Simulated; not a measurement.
# MnAu: which moments are parallel?

MnAu (space group P4/mmm, No. 123). Collinear spins, PBEsol. Red arrows stand for moments up, blue ones for moments down; the arrows' direction in space is only a way to draw them. Other atoms are drawn small. Thin lines mark a cell that repeats in the calculation.

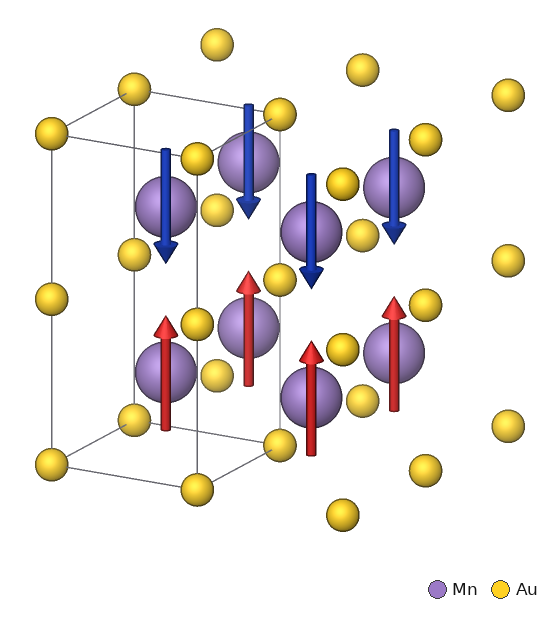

The Mn atoms carry 3.95 μB each, as the program attributes them to the atoms. Counted once each, as many moments point up as down, so the order is antiferromagnetic; the picture shows some atoms more than once. Seen from any one Mn atom, all four Mn at 3.19 Å are parallel; both Mn at 3.31 Å are antiparallel; all four Mn at 4.51 Å are parallel. One run doesn't tell whether another order has a lower energy.

Measured cost: 29 s on 4 threads of AMD EPYC 7571, shared host (SCF, PBEsol, spin-polarised, MnAu, 4 atoms, k-mesh 12×12×6, cutoff 420 eV).
